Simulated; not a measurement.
Single-point calculation of Ga₁₆As₁₅N (charge −1) (part 1 of 2)

System: Ga₁₆As₁₅N (defect cell, 32 atoms in the cell, total charge −1).
Method: DFT, PBEsol, plane waves, PAW, spin-polarised.

The structure derives from a Materials Project entry.

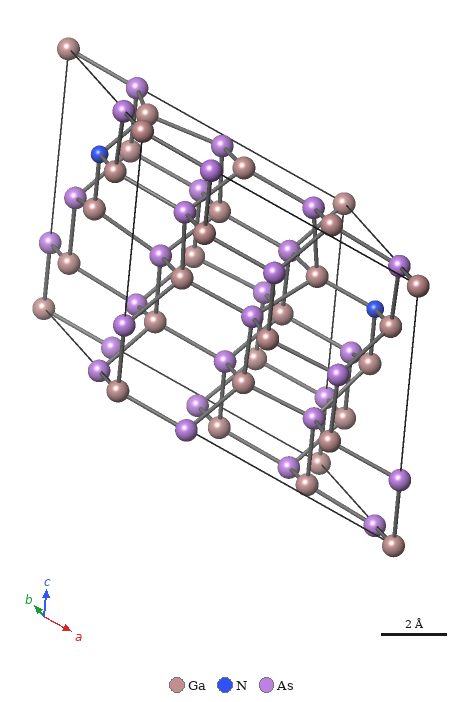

**Figure 1.** The input geometry (ball-and-stick view of the cell of the calculation, seen slightly off an axis). An atom can appear more than once, as a periodic image.

### Input file
```yaml
crystal:
  lattice:
    - [-5.6579528139, 5.6579528139, -5.6579528139]
    - [5.6579528139, -5.6579528139, -5.6579528139]
    - [-5.6579528139, -5.6579528139, 5.6579528139]
  atoms:
    - { symbol: Ga, position: [0.0, 0.2894138031, 0.75], spin: 0.2 }
    - { symbol: Ga, position: [0.7533309871, 0.2533309871, 1.0050348322] }
    - { symbol: Ga, position: [0.4982961549, 0.2449651678, 0.2482961549] }
    - { symbol: Ga, position: [0.2466690129, 0.0017038451, 0.75] }
    - { symbol: Ga, position: [0.2550348322, 0.2533309871, 0.5033309871] }
    - { symbol: Ga, position: [1.0, 1.0017038451, 0.9966690129] }
    - { symbol: Ga, position: [0.7449651678, -0.0017038451, 0.2482961549] }
    - { symbol: Ga, position: [0.5017038451, 0.7466690129, 0.75] }
    - { symbol: Ga, position: [0.4982961549, -0.0017038451, 0.4949651678] }
    - { symbol: Ga, position: [0.2105861969, 0.7105861969, 0.9605861969], spin: 0.2 }
    - { symbol: Ga, position: [0.0, 0.7466690129, 0.2517038451] }
    - { symbol: Ga, position: [0.7894138031, 0.5, 0.75], spin: 0.2 }
    - { symbol: Ga, position: [0.7533309871, 0.7550348322, 0.5033309871] }
    - { symbol: Ga, position: [0.5017038451, 0.5, 0.9966690129] }
    - { symbol: Ga, position: [0.2466690129, 0.5, 0.2517038451] }
    - { symbol: Ga, position: [0.0, 0.5, 0.5394138031], spin: 0.2 }
    - { symbol: "N", position: [0.0, 0.5, 0.75], spin: 0.2 }
    - { symbol: As, position: [0.7545219411, 0.5, -0.0063316302] }
    - { symbol: As, position: [0.5, 0.5, 0.25] }
    - { symbol: As, position: [0.2436683698, 0.2545219411, 0.75] }
    - { symbol: As, position: [0.2436683698, 0.5, 0.5045219411] }
    - { symbol: As, position: [0.0, 0.2545219411, -0.0063316302] }
    - { symbol: As, position: [0.7563316302, 0.2563316302, 0.2608535713] }
    - { symbol: As, position: [0.5, 0.0, 0.75] }
    - { symbol: As, position: [0.5108535713, 0.2563316302, 0.5063316302] }
    - { symbol: As, position: [0.2454780589, -0.0108535713, -0.0045219411] }
    - { symbol: As, position: [0.0, 0.0, 0.25] }
    - { symbol: As, position: [0.7545219411, 0.7436683698, 0.75] }
    - { symbol: As, position: [0.7563316302, 0.0108535713, 0.5063316302] }
    - { symbol: As, position: [0.4891464287, 0.7454780589, -0.0045219411] }
    - { symbol: As, position: [0.2454780589, 0.7454780589, 0.2391464287] }
    - { symbol: As, position: [0.0, 0.7436683698, 0.5045219411] }
  host:
    lattice:
      - [0.0, 2.8289764069, 2.8289764069]
      - [2.8289764069, 0.0, 2.8289764069]
      - [2.8289764069, 2.8289764069, 0.0]
    atoms:
      - { symbol: Ga, position: [0.0, 0.0, 0.0] }
      - { symbol: As, position: [0.25, 0.25, 0.25] }
total_charge: -1
basis:
  ecutwfc: "700 eV"
  xc_grid: 2
kpoints:
  mp_grid: { grid: [3, 3, 3], shift: [0.0, 0.0, 0.0] }
hamiltonian:
  xc: pbesol
scf:
  occupations: { method: gaussian, width: 0.02 }
output:
  forces: true
  eigenvalues: true
magnetization:
  spin_polarized: true
```

Machine: 4 threads of Arm Neoverse V1, 24 GiB of memory available, shared host.

Command:
```bash
dft run input.yaml --threads 4 --pin off --max-ram 10240MiB --backend cpu --events-out ev --progress --plain --runs-dir out
```

### The program's output
```
Engine: dft, aarch64-unknown-linux-gnu
Pseudopotentials: kind: paw
Pseudopotential: Ga, paw, valence charge 13, recommended cutoff 420 eV (normal), Ga.paw
Pseudopotential: N, paw, valence charge 5, recommended cutoff 420 eV (normal), N.paw
Pseudopotential: As, paw, valence charge 15, recommended cutoff 420 eV (normal), As.paw
Functional definition: PBEsol
  exchange = pbesol_x
  correlation = pbesol_c
Crystal: 32 atoms, lattice volume = 724.499 Å³
Basis set: ecut = 700 eV, 30501 PW (Γ), exchange–correlation on 180×180×180 points (8 copies of the dense FFT grid, shifted against one another)
Bands: 264, of which v1, the nominal top of the filled ones, is band 220 counted from 1 (219 counted from 0)
Symmetry: 24 space group operations
Space group: I-43m (ITA 217), of the structure as read, at distance tolerance 9.0e-5 Å
Magnetic group: BNS 217.78 (UNI 1580), of the structure as read, at distance tolerance 9.0e-5 Å
k-points: 4 of 27 (time reversal used)
Non-local potential: Ga, projectors of the file, l = 0: 2, l = 1: 2, l = 2: 3, l = 3: 1
Non-local potential: N, projectors of the file, l = 0: 2, l = 1: 2, l = 2: 1
Non-local potential: As, projectors of the file, l = 0: 2, l = 1: 2, l = 2: 3, l = 3: 1
PAW form: soft (Blöchl's): semilocal exchange-correlation on the pseudo side does not see the compensation charge
PAW frozen core: Ga, regenerated for the run's functional, and the local potential with it (the file was generated under x = pbe(κ = 0.804, μ = 0.2195149727645171), c = pbe(β = 0.06672455060314922))
PAW frozen core: N, regenerated for the run's functional, and the local potential with it (the file was generated under x = pbe(κ = 0.804, μ = 0.2195149727645171), c = pbe(β = 0.06672455060314922))
PAW frozen core: As, regenerated for the run's functional, and the local potential with it (the file was generated under x = pbe(κ = 0.804, μ = 0.2195149727645171), c = pbe(β = 0.06672455060314922))
PAW one-centre angular grid: Ga, 590 points (default); XC on 64 Gauss nodes
PAW one-centre angular grid: N, 110 points (default); XC on 64 Gauss nodes
PAW one-centre angular grid: As, 590 points (default); XC on 64 Gauss nodes
Initial density: superposition of atomic densities (chi_scale 0.1, normalization cell, long waves kept (reshape's long-wave potential 0.32 eV rms))
Starting moments: Σ|m| = 1 μB on 5 of 32 sites
Initial wavefunctions: pseudopotential atomic-orbital guess
Functional: x = pbesol(κ = 0.804, μ = 0.12345679012345678), c = pbesol(β = 0.046)
SCF iter   1: F=—  HF=-132469.678738 eV  |F-HF|=—  |Δ(HF+E_count)|=         —  Δρ=2.04e-2 (↑2.04e-2 ↓1.92e-2)  dr2=1.74e1  dr2_m=3.31e-1  M=0.096 μB ∫|m|=0.146 μB  β_m=0.30  ethr=3.10e-3  ⟨swp⟩=6.1  Hψ=7367  notcnv=0  defer=28
preconditioner: auto → Resta (q_TF=auto, 2.510 Å⁻¹)  ε∞=3.9  [insulator: Δε(μ)=0.233 eV  Ē_g=13.696 eV  σ=0.020 eV  W_gap=0.53  n_scr=200 (ndim 8)  ℏωp=23.5 eV  f_vac=0.002  D(μ)=7.42/eV (n_scr^D=42)  ε∞_Penn≈3.9]
spin=Collinear: Resta preconditioning applied to the charge; magnetization (m = ρ↑ − ρ↓) channel mixes plain (no charge-response kernel on spin).
SCF iter   2: F=—  HF=-132467.081830 eV  |F-HF|=—  |Δ(HF+E_count)|=    2.60e0  Δρ=1.43e-2 (↑1.38e-2 ↓1.43e-2)  dr2=6.52e0  dr2_m=1.67e-1  M=0.087 μB ∫|m|=0.122 μB  β_m=0.30  ethr=3.10e-3  ⟨swp⟩=2.4  Hψ=2478  notcnv=0  defer=312
SCF iter   3: F=—  HF=-132465.714457 eV  |F-HF|=—  |Δ(HF+E_count)|=    1.37e0  Δρ=7.14e-3 (↑6.28e-3 ↓7.14e-3)  dr2=8.27e-1  dr2_m=8.43e-2  M=0.080 μB ∫|m|=0.104 μB  β_m=0.30  ethr=1.49e-3  ⟨swp⟩=3.5  Hψ=2364  notcnv=0  defer=312
SCF iter   4: F=—  HF=-132465.621386 eV  |F-HF|=—  |Δ(HF+E_count)|=   9.31e-2  Δρ=3.51e-3 (↑3.28e-3 ↓3.51e-3)  dr2=1.72e-1  dr2_m=4.25e-2  M=0.069 μB ∫|m|=0.087 μB  β_m=0.30  ethr=1.88e-4  ⟨swp⟩=3.0  Hψ=3658  notcnv=0  defer=318
SCF iter   5: F=—  HF=-132465.626219 eV  |F-HF|=—  |Δ(HF+E_count)|=   4.83e-3  Δρ=1.99e-3 (↑1.99e-3 ↓1.78e-3)  dr2=1.18e-2  dr2_m=2.15e-2  M=0.057 μB ∫|m|=0.073 μB  β_m=0.30  ethr=3.92e-5  ⟨swp⟩=3.0  Hψ=3024  notcnv=0  defer=318
SCF iter   6: F=—  HF=-132465.625427 eV  |F-HF|=—  |Δ(HF+E_count)|=   7.92e-4  Δρ=1.41e-3 (↑1.29e-3 ↓1.41e-3)  dr2=6.50e-3  dr2_m=1.09e-2  M=0.048 μB ∫|m|=0.061 μB  β_m=0.30  ethr=2.68e-6  ⟨swp⟩=2.0  Hψ=2985  notcnv=0  defer=318
SCF iter   7: F=—  HF=-132465.628985 eV  |F-HF|=—  |Δ(HF+E_count)|=   3.56e-3  Δρ=1.03e-3 (↑8.36e-4 ↓1.03e-3)  dr2=9.61e-4  dr2_m=5.59e-3  M=0.040 μB ∫|m|=0.050 μB  β_m=0.30  ethr=1.48e-6  ⟨swp⟩=2.0  Hψ=3568  notcnv=0  defer=318
Mixer restart at iter 7: flushing history
spin-set hold released at iteration 7 (site moments contracting): the magnetisation degrees of freedom join the quasi-Newton model from the next iteration; the mixer history was flushed
SCF iter   8: F=—  HF=-132465.628835 eV  |F-HF|=—  |Δ(HF+E_count)|=   1.50e-4  Δρ=6.89e-4 (↑6.50e-4 ↓6.89e-4)  dr2=4.63e-4  dr2_m=2.88e-3  M=0.033 μB ∫|m|=0.042 μB  β_m=0.58  ethr=2.19e-7  ⟨swp⟩=2.0  Hψ=3358  notcnv=0  defer=318
SCF iter   9: F=—  HF=-132465.629650 eV  |F-HF|=—  |Δ(HF+E_count)|=   8.15e-4  Δρ=1.55e-4 (↑1.20e-4 ↓1.55e-4)  dr2=9.04e-5  dr2_m=1.11e-4  M=0.015 μB ∫|m|=0.019 μB  β_m=0.55  ethr=1.05e-7  ⟨swp⟩=2.0  Hψ=2952  notcnv=0  defer=318
SCF iter  10: F=—  HF=-132465.629825 eV  |F-HF|=—  |Δ(HF+E_count)|=   1.76e-4  Δρ=5.95e-5 (↑5.44e-5 ↓5.95e-5)  dr2=1.53e-5  dr2_m=1.78e-5  M=0.009 μB ∫|m|=0.011 μB  β_m=0.78  ethr=2.06e-8  ⟨swp⟩=2.1  Hψ=3719  notcnv=0  defer=318
SCF iter  11: F=—  HF=-132465.629856 eV  |F-HF|=—  |Δ(HF+E_count)|=   3.04e-5  Δρ=1.97e-5 (↑1.97e-5 ↓1.08e-5)  dr2=2.59e-6  dr2_m=1.24e-6  M=0.003 μB ∫|m|=0.004 μB  β_m=0.79  ethr=3.49e-9  ⟨swp⟩=2.0  Hψ=3187  notcnv=0  defer=318
SCF iter  12: F=—  HF=-132465.629858 eV  |F-HF|=—  |Δ(HF+E_count)|=   2.07e-6  Δρ=8.33e-6 (↑3.89e-6 ↓8.33e-6)  dr2=1.49e-6  dr2_m=6.42e-8  M=0.001 μB ∫|m|=0.001 μB  β_m=0.72  ethr=5.90e-10  ⟨swp⟩=2.2  Hψ=3554  notcnv=0  defer=318
SCF iter  13: F=—  HF=-132465.629858 eV  |F-HF|=—  |Δ(HF+E_count)|=   1.33e-7  Δρ=2.94e-6 (↑2.94e-6 ↓1.92e-6)  dr2=2.09e-7  dr2_m=6.42e-9  M=0.000 μB ∫|m|=0.001 μB  β_m=0.69  ethr=3.40e-10  ⟨swp⟩=2.0  Hψ=3360  notcnv=0  defer=318
SCF iter  14: F=—  HF=-132465.629858 eV  |F-HF|=—  |Δ(HF+E_count)|=   7.92e-9  Δρ=6.15e-7 (↑6.15e-7 ↓5.88e-7)  dr2=7.50e-9  dr2_m=1.17e-9  M=0.000 μB ∫|m|=0.000 μB  β_m=0.66  ethr=2.28e-11  ⟨swp⟩=11.8  Hψ=12040  notcnv=0
SCF iter  15: F=-132465.629858 eV  HF=-132465.629858 eV  |F-HF|=1.40e-9  |Δ(HF+E_count)|=   3.06e-9  Δρ=2.93e-7 (↑2.63e-7 ↓2.93e-7)  dr2=9.26e-10  dr2_m=3.74e-10  M=0.000 μB ∫|m|=0.000 μB  ethr=1.71e-12  ⟨swp⟩=3.0  Hψ=5057  notcnv=0
SCF 1 converged in 15 iterations: F = -132465.629858 eV  dr2 = 9.26e-10
  greatest PAW one-centre occupation: 0.999 electrons in one spin orbital (limit 2), on the As atom at site 28 (counted from 0), in its partial waves of l = 2
```

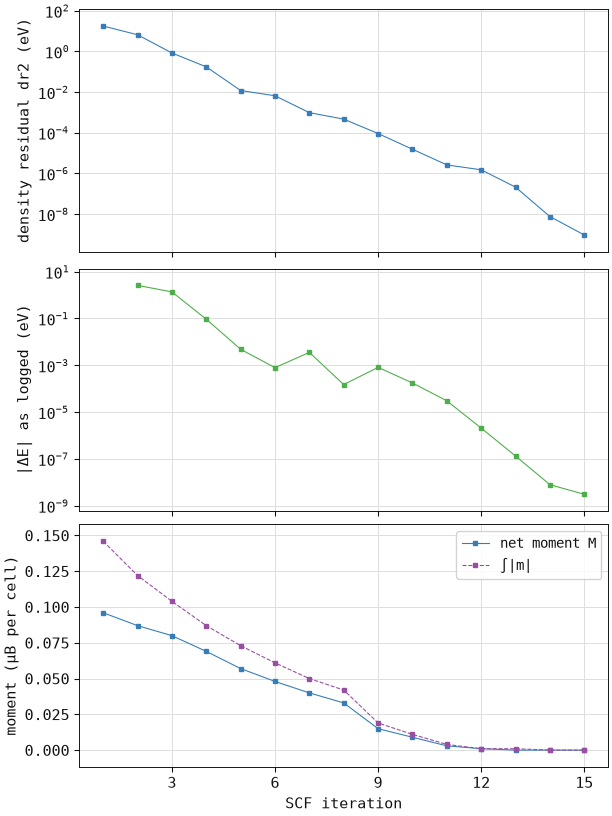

**Figure 2.** Convergence of the self-consistent field: density residual dr2, size of the energy change and magnetic moment against the SCF iteration. The residual falls at every step. The net moment stays at 0.0 μB per cell, and ∫|m| falls to zero.

```
WARN: the starting moments were not kept: the SCF closed with an absolute magnetisation of 1.5e-4 μB, where they sum to 1 μB in size (5 sites). That is at most 0.1 of that sum. Measured as dr2_m measures the in/out step, that magnetisation stands 1.9e-10 eV from none, at or under the dr2_threshold of 1.0e-7 eV: it is no larger than a step whose dr2_m would equal this threshold. The system may hold no moment; this SCF shows only that its start led to no more than that. To try another start: raise the starting moments (crystal.atoms[].spin, magnetization.per_species, magnetization.initial_magnetization, or on a non-collinear deck that types none of these the spinor_matrix: blocks that start its atoms; where the total moment is fixed, keep their sum and leave initial_magnetization as it is; typed ones take the place of any that the run laid by itself, positive ones on a crystal's lanthanoids without a Hubbard term where scf.initial_density.shell_occupations: [] is typed) or, if the notice of its spin-set hold's release reads "site moments contracting" or "site moments show no strong build", lengthen the hold (scf.mixing.spin_hold: { on: { confirm: 4 } }). Each may lead to a state that holds a moment. A second SCF, from the converged charge density, with the starting moments and any scf.initial_density.shell_occupations laid on it anew, would have followed, and was not run: the deck does not ask for one (magnetization.retry_lost_moments is false, the default). To let it run, set magnetization.retry_lost_moments: true and run the deck again, where that key's refused combinations let it; where memory then withholds it, that run's warning says so.
SCF converged after 15 iterations
Magnetization: 0.0001 μB (219.5001 up, 219.4999 down)
Absolute magnetization: 0.0001 μB (∫|ρ↑−ρ↓|, with the PAW one-centre terms)
Spin contamination: 0.0000 ħ² per cell (⟨S²⟩ above its minimum at these occupations)
Per-site moments (μB) at R_I (Å): [(1.1828792406825815e-6, 0.8512826908072376), (1.5605612650595906e-6, 1.0118918947364972), (1.5605612652051905e-6, 1.0118918947364974), (1.560561265057272e-6, 1.0118918947364972), (1.5605612651102269e-6, 1.0118918947364972), (1.5605612650386314e-6, 1.011891894736497), (1.560561265057371e-6, 1.011891894736497), (1.5605612651761203e-6, 1.011891894736497), (1.560561265028695e-6, 1.0118918947364965), (1.1828792407326795e-6, 0.8512826908072378), (1.5605612651913908e-6, 1.0118918947364972), (1.1828792406563188e-6, 0.8512826908072376), (1.5605612652010263e-6, 1.0118918947364972), (1.5605612651546216e-6, 1.0118918947364972), (1.560561265234242e-6, 1.011891894736497), (1.1828792410787687e-6, 0.8512826908072373), (-7.349753991356905e-7, 0.8512826908072373), (2.902424650895393e-7, 1.0118918947364972), (4.186491276318661e-6, 1.026392508894751), (2.902424649556174e-7, 1.0118918947364972), (2.9024246504118854e-7, 1.011891894736497), (2.9024246497260386e-7, 1.0118918947364972), (2.902424649304568e-7, 1.011891894736497), (4.186491276258968e-6, 1.026392508894751), (2.9024246498585135e-7, 1.0118918947364965), (2.9024246495193345e-7, 1.011891894736497), (4.186491276116742e-6, 1.026392508894751), (2.90242465112212e-7, 1.0118918947364972), (2.9024246505532886e-7, 1.0118918947364972), (2.9024246516851226e-7, 1.0118918947364972), (2.902424651267271e-7, 1.011891894736497), (2.9024246532641614e-7, 1.0118918947364972)]
Free energy (F): -132465.629858 eV
Harris-Foulkes:  -132465.629858 eV  (|F-HF|=1.40e-9)
Internal energy: -132465.627860 eV  (E = F + TS)
E sigma→0 (E₀):  -132465.628859 eV
Entropy (-TS):   -0.001997 eV (-0.062 meV/atom)
Fermi energy:    8.699225 eV
--- Per-component energies (eV) ---
  E_band       = -4912.595811
  E_kinetic    = 3529.135724
  E_local      = -61310.544957  (includes V_loc(G=0)·N_el)
  E_nonlocal   = -3157.146803
  E_hartree    = 30683.958782
  E_xc         = -2338.377128
  E_vxc        = -2197.342428  (∫ρ·V_xc dr)
  E_paw        = -58215.153424  (= ΣΔE_a)
  E_vpaw       = -3144.612371  (= ΣTr[D̂ρ^β])
  E_aug_tail   = -0.000082  (compensation charges beyond the density's cutoff)
  E_ewald      = -41685.832147
  E_core_change = 28.332174  (= ΣΔE_core)
  E_smearing   = -0.001997  (= −TS)
  E_closure    = -0.000000  (closes the sum)
  E_deformation_potential = -13.800894  (in the stress; not in F)
  Σ components = -132465.629858   (vs F -132465.629858, Δ=0.00e0)
```

Time and hardware: the run behind this (32 atoms in its input) took 3.9 min of wall time on 4 threads of Arm Neoverse V1. The machine was shared, and the program was a development build.
